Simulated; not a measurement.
# Formation energy and levels of the vacancy V_Mg in MgF2 (P4_2/mnm)

Charge states of V_Mg in MgF2 (P4_2/mnm), set against the band edges. Model: a cell of 72 host atoms with 1 Mg taken out.

Method: place-levels on PBEsol runs: charge-transition levels and formation energies with image-charge correction and potential alignment at the atomic sites; PAW set soft_1.

## (1) Set-up

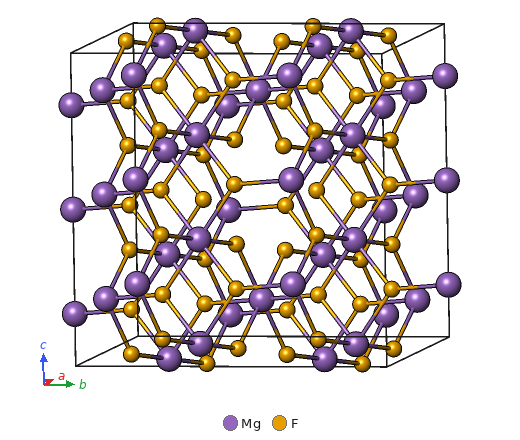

The cell as given, slightly off an axis (magnesium purple, fluorine orange). Some periodic images of atoms are drawn too.

The cell holds 71 atoms: 23 Mg and 48 F. Cell: a = 9.418 Å, b = 9.418 Å, c = 9.329 Å, α = 90.0°, β = 90.0°, γ = 90.0°. It derives from MgF2 (space group P4_2/mnm). Nearest the centre at fractional (0.500, 0.500, 0.667): F15 at 2.02 Å, F70 at 2.02 Å, F48 at 2.03 Å, F28 at 2.03 Å, F54 at 2.03 Å, F34 at 2.03 Å, Mg62 at 3.11 Å, Mg56 at 3.11 Å.

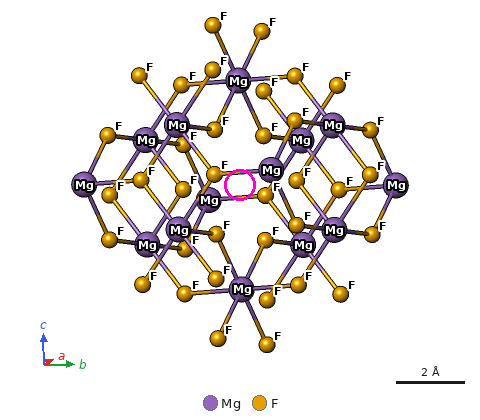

The atoms within 5 Å of the centre. A ring marks the centre wherever it is empty.

Known beforehand: the electronic dielectric constant, (2.03, 2.03, 2.06), and the static one, (5.73, 5.73, 4.84), from a response run on this crystal (DFPT, PBEsol) at that run's own cell.

The relaxed host is scaled by +1.5 % along all axes; the dielectric constants are those of the unstrained host.

The cell's shortest repeat is 9.3 Å.

## (2) The runs of each charge state

A transition level is the Fermi level at which two charge states cost the same, so each charge needs its own total energy, at its own relaxed structure.

Random displacements of about 0.05 Å break the site symmetry at the start, so that the relaxation can reach a distorted minimum if there is one. Forces are taken at one point at (¼, ¼, ¼). The cell holds 2 electrons more than the neutral one, with a uniform background that keeps it neutral on the whole.

The sampling was tested on the host first: at the k-points planned (1x1x1 shifted 0.25 0.25 0.25) its energy lies 0.000 eV an atom from the dense-mesh value, under the bound of 0.02 eV set for this test; that bounds the host's error, not the defect's.

One of the inputs; charge, spin and start change from state to state.

File qm2.relax/input.yaml:

```yaml
crystal:
  lattice:
    - [9.41791829, 0.0, 0.0]
    - [0.0, 9.41791829, 0.0]
    - [0.0, 0.0, 9.3287874]
  atoms:
    - { symbol: Mg, position: [0.25, 0.25, 0.16666667] }
    - { symbol: Mg, position: [0.0, 0.0, 0.0] }
[... 4 atom lines left out ...]
    - { symbol: Mg, position: [0.25, 0.25, 0.5] }
[... 5 atom lines left out ...]
    - { symbol: Mg, position: [0.25, 0.25, 0.83333333] }
[... 1 atom line left out ...]
    - { symbol: F, position: [0.34826869, 0.34826869, 0.66666667] }
[... 9 atom lines left out ...]
    - { symbol: Mg, position: [0.25, 0.75, 0.5] }
[... 2 atom lines left out ...]
    - { symbol: F, position: [0.40173131, 0.59826869, 0.5] }
[... 2 atom lines left out ...]
    - { symbol: Mg, position: [0.25, 0.75, 0.83333333] }
[... 1 atom line left out ...]
    - { symbol: F, position: [0.34826869, 0.84826869, 0.66666667] }
    - { symbol: F, position: [0.40173131, 0.59826869, 0.83333333] }
    - { symbol: F, position: [0.15173131, 0.65173131, 0.66666667] }
[... 7 atom lines left out ...]
    - { symbol: Mg, position: [0.75, 0.25, 0.5] }
[... 4 atom lines left out ...]
    - { symbol: F, position: [0.59826869, 0.40173131, 0.5] }
    - { symbol: Mg, position: [0.75, 0.25, 0.83333333] }
[... 1 atom line left out ...]
    - { symbol: F, position: [0.84826869, 0.34826869, 0.66666667] }
[... 1 atom line left out ...]
    - { symbol: F, position: [0.65173131, 0.15173131, 0.66666667] }
    - { symbol: F, position: [0.59826869, 0.40173131, 0.83333333] }
[... 1 atom line left out ...]
    - { symbol: Mg, position: [0.5, 0.5, 0.0] }
[... 4 atom lines left out ...]
    - { symbol: Mg, position: [0.75, 0.75, 0.5] }
    - { symbol: Mg, position: [0.5, 0.5, 0.33333333] }
[... 4 atom lines left out ...]
    - { symbol: Mg, position: [0.75, 0.75, 0.83333333] }
[... 2 atom lines left out ...]
    - { symbol: F, position: [0.65173131, 0.65173131, 0.66666667] }
    - { symbol: F, position: [0.59826869, 0.90173131, 0.83333333] }
  host:
    repeats: [2, 2, 3]
    atoms:
      - { symbol: Mg, position: [0.5, 0.5, 0.5] }
      - { symbol: Mg, position: [0.0, 0.0, 0.0] }
      - { symbol: F, position: [0.69653738, 0.69653738, 0.0] }
      - { symbol: F, position: [0.80346262, 0.19653738, 0.5] }
      - { symbol: F, position: [0.30346262, 0.30346262, 0.0] }
      - { symbol: F, position: [0.19653738, 0.80346262, 0.5] }
total_charge: -2
basis:
  ecutwfc: 420
  xc_grid: 2
hamiltonian:
  xc: pbesol
  pseudopotentials: { kind: paw, paw: { folder: soft_1 }, xc_functional: pbe }
kpoints:
  mp_grid: { grid: [1, 1, 1], shift: [0.25, 0.25, 0.25] }
scf:
  occupations: { method: fixed }
  max_iter: 60
output:
  forces: true
  charged_corrections:
    epsilon: [2.03, 2.03, 2.06]
    static_epsilon: [5.73, 5.73, 4.84]
    defect_position: [0.5, 0.5, 0.666667]
relax:
  f_tol: 0.02
  max_steps: 80
  random_displacement: { amplitude: 0.05, seed: 2744 }
checkpoint:
  write: "../qm2.relax.run"
  compress: false
  write_wavefunctions: true
  write_every: 100000
```

Started as:

```sh
$ dft run input.yaml --threads 8 --pin off --max-ram 15073MiB --backend cpu --events-out ev --progress --plain --runs-dir out
```

The relaxed structure is kept and the sampling changed to a 2×2×2 shifted mesh.

The run of this state that the levels use, under PBEsol:

File qm2.point/input.yaml:

```yaml
crystal:
  checkpoint: "../qm2.relax.run"
  host: checkpoint
total_charge: -2
basis:
  ecutwfc: 420
  xc_grid: 2
hamiltonian:
  xc: pbesol
  pseudopotentials: { kind: paw, paw: { folder: soft_1 }, xc_functional: pbe }
kpoints:
  mp_grid: { grid: [2, 2, 2], shift: [0.5, 0.5, 0.5] }
scf:
  occupations: { method: fermi_dirac, width: 0.01 }
  max_iter: 60
output:
  forces: true
  eigenvalues: true
  charged_corrections:
    epsilon: [2.03, 2.03, 2.06]
    static_epsilon: [5.73, 5.73, 4.84]
    defect_position: [0.5, 0.5, 0.666667]
  eigenstates: { localisation: true }
  populations: true
checkpoint:
  read: "../qm2.relax.run"
  write: "../qm2.point.run"
  compress: false
  write_wavefunctions: false
  write_every: 100000
```

Relaxations under PBEsol at one point at (¼, ¼, ¼); times on 8 threads of Arm Neoverse V2, shared host:

```csv
charge,moment (μB),occupations,outcome,steps,largest displacement against the far atoms (Å),time
−2,0,fixed,converged,5,0.31,27 s
−1,1,fixed,not converged,2,-,96 s
−1,1,fermi-dirac,converged,5,0.29,2.2 min
0,0,fixed,not converged,-,-,23 s
0,0,fermi-dirac,converged,5,0.28,61 s
+1,1,fixed,not converged,-,-,53 s
+1,1,fermi-dirac,not converged,5,-,4.4 min
0,2,fixed,converged,5,0.28,2.7 min
```

Single points under PBEsol at a 2×2×2 shifted mesh; times on 8 threads of Arm Neoverse V2, shared host:

```csv
charge,moment (μB),occupations,outcome,time
−2,0,fermi-dirac,converged,31 s
−1,1,fermi-dirac,converged,3.1 min
0,0,fermi-dirac,converged,54 s
0,2,fermi-dirac,converged,2.9 min
```

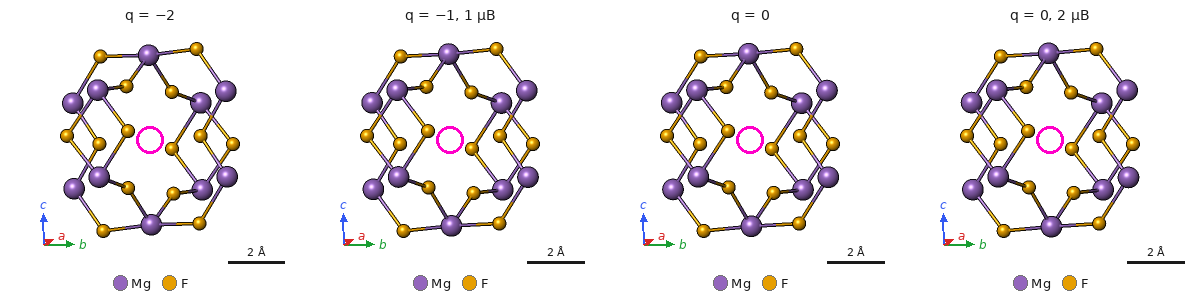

The structures near the centre after relaxation with PBEsol, by charge. A ring marks the centre wherever it is empty.

Distances (Å) from the ideal centre to the nearest atoms after relaxation with PBEsol:

```csv
charge,moment (μB),1.,2.,3.,4.,5.,6.
−2,0,F 2.17,F 2.18,F 2.34,F 2.34,F 2.34,F 2.34
−1,1,F 2.13,F 2.15,F 2.31,F 2.31,F 2.32,F 2.32
0,0,F 2.13,F 2.14,F 2.30,F 2.30,F 2.31,F 2.31
0,2,F 2.11,F 2.12,F 2.30,F 2.30,F 2.30,F 2.31
```

## (3) Levels against the band edges, PBEsol

A charged cell interacts with its images and the background, and its potential has another zero than the host's. place-levels removes the first by a point-charge model, screened by the static dielectric constant since the ions have relaxed around the charge, and the second by comparing potentials at atoms far from the defect.

The host is a run of the defect-free crystal in the same cutoffs, grids and k-points, so that basis and sampling errors cancel in part in the differences. Its band edges come from a run of the primitive cell that searches the zone for them. The host is run in a cell of 18 atoms on a matching mesh. Chemical potentials are energies per atom of Mg (hcp), run with the same functional and cutoff.

File levels.point.yaml:

```yaml
host:
  run: host.point.run
  levels_from: { run: edges.point.run }
states: [qm2.point.run, qm1_M1.point.run, q0.point.run, q0_M2.point.run]
geometry_from:
  qm2.point.run: qm2.relax.run
  qm1_M1.point.run: qm1_M1.relax_smeared.run
  q0.point.run: q0.relax_smeared.run
  q0_M2.point.run: q0_M2.relax.run
  host.point.run: host.relax.run
chemical_potentials:
  Mg:
    energy: -1912.054729
    dataset: "<sha256 of the dataset>"
epsilon: [2.03, 2.03, 2.06]
static_epsilon: [5.73, 5.73, 4.84]
vertical:
  - { from: qm2.point.run, to: qm2.point_neutral.run }
  - { from: qm1_M1.point.run, to: qm1_M1.point_neutral.run }
```

Started as:

```sh
$ dft place-levels levels.point.yaml -- --threads 8 --pin off --max-ram 15073MiB
```

Numbers of over 12 decimals in the logs are rounded to 6 here.

The log of the run:

```text
[... repeated set-up lines and file paths are left out, and long positions are rounded to six places ...]
(0/-1) 0.455 eV above the valence edge, 6.145 eV under the conduction edge
(-1/-2) 1.501 eV above the valence edge, 5.098 eV under the conduction edge
formation energy of charge 0: +13.051 eV with the Fermi level at the valence edge
formation energy of charge -1: +13.506 eV with the Fermi level at the valence edge
formation energy of charge -2: +15.007 eV with the Fermi level at the valence edge
vertical -2 to 0: no energy, since no alignment is typed
  the change from vertical[0].from (qm2.point.run) to vertical[0].to (qm2.point_neutral.run): by its potential at epsilon [2.03, 2.03, 2.06] it stands at 0.500 0.500 0.667, with an rms radius of about 4.8 Å (2.6 2.6 3.1 Å across the planes of the cell's [...]
vertical -1 to 0: no energy, since no alignment is typed
  the change from vertical[1].from (qm1_M1.point.run) to vertical[1].to (qm1_M1.point_neutral.run): by its potential at epsilon [2.03, 2.03, 2.06] it stands at 0.500 0.500 0.672, with an rms radius of about 6.0 Å (3.1 3.1 4.1 Å across the planes of the cell's [...]
  edges by pbesol of host.levels_from (edges.point.run), its mesh sampled to repeats of 27.99 Å (the valence edge +0.092 eV and the conduction edge -0.571 eV from those of the host's own run), gap 6.599 eV; the host is sampled to repeats of 26.51 Å
  the defect's cells are sampled to repeats of 26.51 Å, like sampling
  charge 0: +0.000 eV for its dipole among its images, +0.000 omitted
  states[3] (q0_M2.point.run): levels filled in part (TS 0.007 eV): its energy is of no whole electron's
  charge -1: -82502.9590 eV with its correction of +0.680 eV, at epsilon [5.73, 5.73, 4.84], aligned at sites: -0.2786 eV, mean over 37 atomic sites at or beyond 4.66 Å from the defect at [0.5000, 0.5000, 0.6667], with -0.019169 for the charge's moments and [...]
  states[1] (qm1_M1.point.run): levels filled in part (TS 0.013 eV): its energy is of no whole electron's
  charge -2: -82499.6702 eV with its correction of +2.057 eV, at epsilon [5.73, 5.73, 4.84], aligned at sites: -0.2264 eV, mean over 37 atomic sites at or beyond 4.66 Å from the defect at [0.5000, 0.5000, 0.6667], with -0.043013 for the charge's moments and [...]
  charge 0: states[2] (q0.point.run) stands 0.124 eV higher, with a moment of 0.00 μB against 2.00
  states[2] (q0.point.run): levels filled in part (TS 0.022 eV): its energy is of no whole electron's
  of states[1] (qm1_M1.point.run): it parts from the run at its places by a charge that spreads by about 4.1 Å along one vector (1.6 Å or more is wide), by its potential at epsilon [2.03, 2.03, 2.06], taken for that of held ions (one typed too small widens [...]
  of states[0] (qm2.point.run): it parts from the run at its places by a charge that spreads by about 3.1 Å along one vector (1.6 Å or more is wide), by its potential at epsilon [2.03, 2.03, 2.06], taken for that of held ions (one typed too small widens it), [...]
  of vertical[0].from (qm2.point.run): it parts from the run at its places by a charge that spreads by about 3.1 Å along one vector (1.6 Å or more is wide), by its potential at epsilon [2.03, 2.03, 2.06], taken for that of held ions (one typed too small [...]
  vertical[0].to (qm2.point_neutral.run): levels filled in part (TS 0.014 eV): its energy is of no whole electron's
  vertical[1].from (qm1_M1.point.run): levels filled in part (TS 0.013 eV): its energy is of no whole electron's
  of vertical[1].from (qm1_M1.point.run): it parts from the run at its places by a charge that spreads by about 4.1 Å along one vector (1.6 Å or more is wide), by its potential at epsilon [2.03, 2.03, 2.06], taken for that of held ions (one typed too small [...]
  vertical[1].to (qm1_M1.point_neutral.run): levels filled in part (TS 0.020 eV): its energy is of no whole electron's
```

It took 0.34 s on 8 threads of Arm Neoverse V2, shared host.

Levels between the charges placed, in eV above the valence top:

```csv
,gap (eV),(0/−1),(−1/−2)
PBEsol,6.60,0.45,1.50
```

Corrections by state:

```csv
charge,moment (μB),image terms and alignment (eV),band filling (eV),ε used,"over the lowest of its charge, as the program ranks them, band filling apart (eV)"
0,2.0,0.000,-,-,0.000
−1,1.0,0.680,-,"principal values (4.84, 5.73, 5.73)",0.000
−2,0.0,2.057,-,"principal values (4.84, 5.73, 5.73)",0.000
0,0.0,0.000,-,-,0.124
```

The charged structures listed were also run neutral, and place-levels reads from each pair, by the potential or the spins, how wide the charge is by which they differ; that can be the carrier of either run.

```csv
charge,rms radius (Å),spread where it is widest against the cell (Å),wide from (Å),reading
−1,6.0,4.11,1.62,wide
−2,4.8,3.07,1.62,wide
```

The neutral runs of these pairs need not share the spin of the lowest neutral state, and very wide values only mean spread over the cell.

From the program's caveats on the states, each cut to its opening words:

- charge −1 (1 μB): it parts from the run at its places by a charge that spreads by about 4.1 Å along one vector (1.6 Å or more is wide), by its potential at epsilon [2.03, 2.03, [...]
- charge −2: it parts from the run at its places by a charge that spreads by about 3.1 Å along one vector (1.6 Å or more is wide), by its potential at epsilon [2.03, 2.03, [...]
- charge −2: the far atoms show a dipole or second moment of the defect's charge, for which the correction takes or leaves out 0.086 eV: further moments aren't read, and [...]

The host's formation energy from the elements is -3.524 eV per atom at this strain; it sets how far the chemical potentials can move.

Limit set by the element alone; other compounds of these elements are not counted. Chemical potentials from the elements' reference states: F 0.00 eV, Mg -10.57 eV. Formation energy by charge state (F-rich; gap 6.60 eV):

```csv
charge,at valence top (eV),at conduction bottom (eV),correction included (eV)
0,2.48,2.48,0.00
−1,2.93,-3.67,0.68
−2,4.43,-8.77,2.06
```

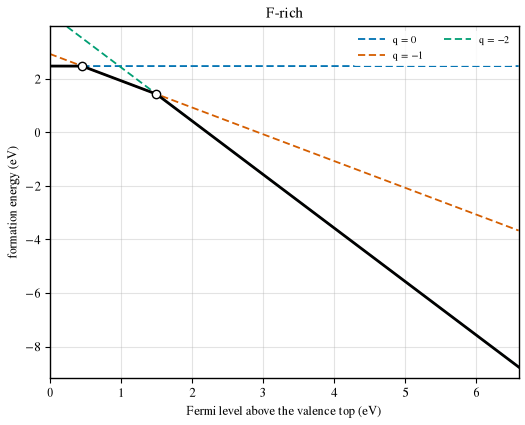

Formation energy against Fermi level; the thick line follows the lowest charge state and circles mark the transition levels.

Limit set by the element alone; other compounds of these elements are not counted. Chemical potentials from the elements' reference states: Mg 0.00 eV, F -5.29 eV. Formation energy by charge state (Mg-rich; gap 6.60 eV):

```csv
charge,at valence top (eV),at conduction bottom (eV),correction included (eV)
0,13.05,13.05,0.00
−1,13.51,6.91,0.68
−2,15.01,1.81,2.06
```

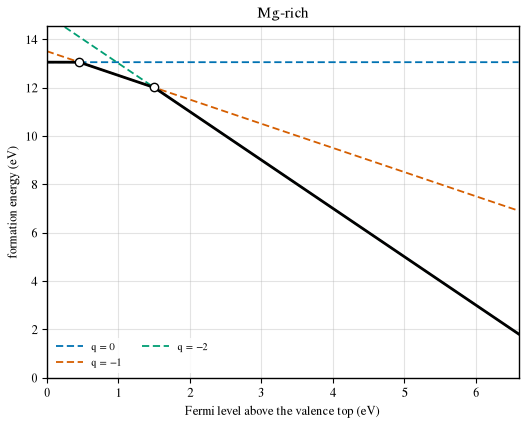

Formation energy against Fermi level; the thick line follows the lowest charge state and circles mark the transition levels.

## (4) Summary of results

```json
{"gap of the host": "6.60 eV (PBEsol)", "level (0/minus 1)": "0.45 eV above the valence top", "level (minus 1/minus 2)": "1.50 eV above the valence top", "lowest of the charges placed, just above the valence top (0.02 eV)": "0", "lowest of the charges placed, just below the conduction bottom (0.02 eV)": "−2", "lowest formation energy at mid-gap of the charges run, F-rich": "-2.17 eV", "lowest formation energy at mid-gap of the charges run, Mg-rich": "8.41 eV"}
```

In words: Of the charges placed (−2, −1 and 0), the lowest changes at 0.45 eV (0/−1) and 1.50 eV (−1/−2) above the valence top, in a gap of 6.60 eV. (0/−1) lies nearer to a band edge than the share of the finite-size correction in it (0.68 eV), and that correction holds for a localised charge alone. Charges above 0 and below −2 were not placed, so these runs say nothing of levels that involve them. States placed: 0 at 2 μB and 0 μB; −1 at 1 μB; −2 at 0 μB. Other spin states or structures, where not listed, weren't placed. Corrections reach 2.1 eV, so the cell is small for these charges and their levels are rough. Charge +1 was tried but is not among the states placed, since no run of it finished at this stage. Keep in mind: PBEsol makes the gap too small and tends to spread out bound carriers; where a gas molecule sets a chemical potential or the host's formation energy, its binding is uncorrected.

[Logs are printed without paths, hosts, clocks, repeated set-up lines and the standing remarks that a program may print on its own settings, such as how far it seeks lower states.]

[Hosts, paths, dates, database ids (printed as entryN), source tags and the programs' standing remarks are cut or masked in the printed files.]

[Where a table of states has a column of steps, it counts the stored structures, which are thinned; the runs took as many ionic steps or more.]

[A defect's name tells the site on which it was built; relaxed atoms can leave that site.]

[For some hosts the program warned that the k-mesh of the response run may be too coarse for force constants and the static dielectric constant; such warnings are not shown here.]
